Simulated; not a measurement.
# Thermal expansion of NaCl

NaCl, cubic, space group Fm3̄m (No. 225), with a = 5.608 Å. Computed with r²SCAN phonons from the program in the quasi-harmonic approximation.

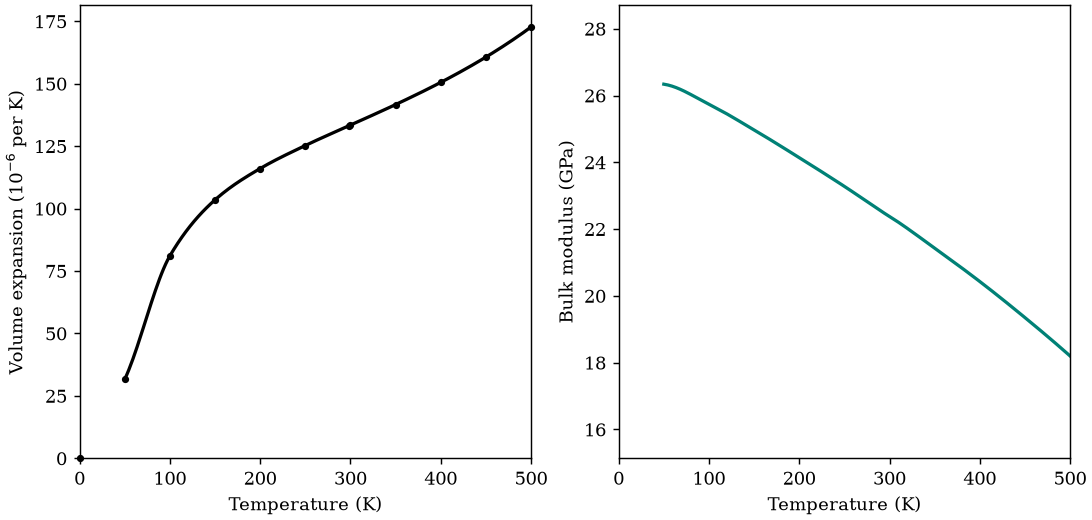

At 300 K the volume grows by 133.4 × 10⁻⁶ per kelvin, which is 44.5 × 10⁻⁶ for a length. The bulk modulus falls from 26.5 GPa near 0 K to 18.2 GPa at 500 K. These are quasi-harmonic values: phonons at several volumes, no other anharmonic effects.

Cost of the run (DFPT phonons and thermal expansion, r2SCAN, NaCl, 2 atoms, k-mesh 8×8×8, cutoff 580 eV, q-mesh 4×4×4): 68 min of wall time on 4 threads of Arm Neoverse V2, shared host.
